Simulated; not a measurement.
# Counting the atoms in a cell of In₂CdTe₄

In₂CdTe₄, tetragonal, space group I4̄ (No. 82), with a = 6.363 Å and c = 12.572 Å. This is the relaxed structure, by r²SCAN.

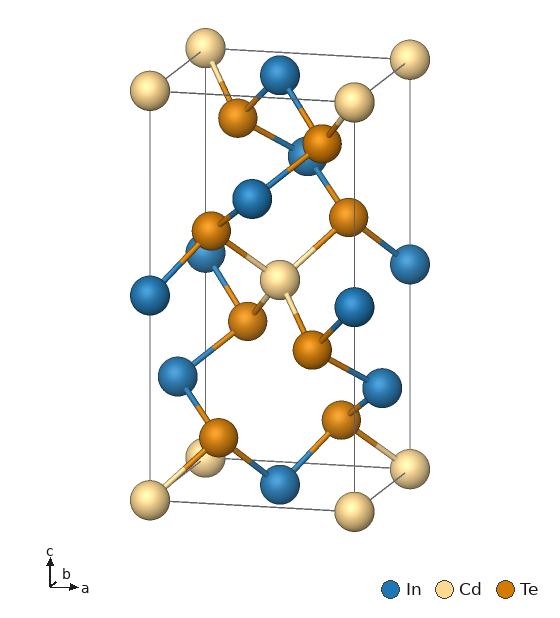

The picture shows more atoms than one cell owns: a corner is shared by eight cells, an edge by four and a face by two. That gives:

| element | place | drawn | share of each | atoms |
| --- | --- | --- | --- | --- |
| In | on an edge | 4 | 1/4 | 1 |
| In | on a face | 6 | 1/2 | 3 |
| Cd | at a corner | 8 | 1/8 | 1 |
| Cd | inside | 1 | 1 | 1 |
| Te | inside | 8 | 1 | 8 |

So the cell holds 4 In, 2 Cd and 8 Te, which is two formula units of In₂CdTe₄.

Its volume is 508.95 Å³ and the atoms in it weigh 1704.90 u, so the density is 1704.90 × 1.6605 / 508.95 = 5.56 g/cm³.

The run (cell relaxation, r2SCAN, CdIn2Te4, 7 atoms, k-mesh 6×6×6, cutoff 500 eV) took 4.1 min on 4 threads of Arm Neoverse V1, shared host.
